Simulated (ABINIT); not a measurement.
# NaF: electron bands

Villiaumite (NaF), cubic, space group Fm3̄m (No. 225), a = 4.640 Å. These bands were taken from a PBEsol calculation by ABINIT (a plane-wave cutoff of 1034 eV). Dots are the computed points. Zero is the top of the valence band.

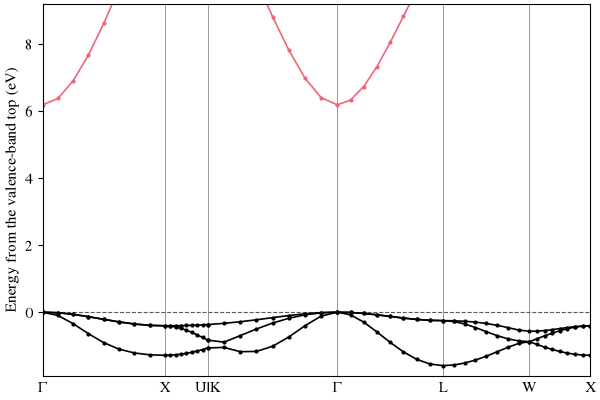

Both band edges lie at Γ on this path. The gap is 6.18 eV and direct on this path, to within 0.01 eV. The top valence bands (3 of them) reach down to −1.6 eV. PBEsol as a rule gives too small a gap, so the measured one is probably larger.

```
point  highest filled (eV)  lowest empty (eV)  difference (eV)
    Γ                 0.00               6.18             6.18
    X                −0.41              12.96            13.37
    U                −0.37              12.67            13.04
    K                −0.37              12.67            13.04
    L                −0.25              10.62            10.87
    W                −0.57              13.04            13.61
```

Some of these levels lie outside the frame of the plot.

Wall times in the study that this comes from, which may hold more runs than are used here (ABINIT, PBEsol, NaF, 2 atoms, cutoff 38 Ha), all on 4 MPI ranks of Arm Neoverse V1, shared host:

| run | k-mesh | wall time |
| --- | --- | --- |
| SCF | 8×8×8 | 8.3 s |
| bands | – | 5.8 s |

Each time is that of one step. Some steps read the files of earlier runs, which need not all be listed here.
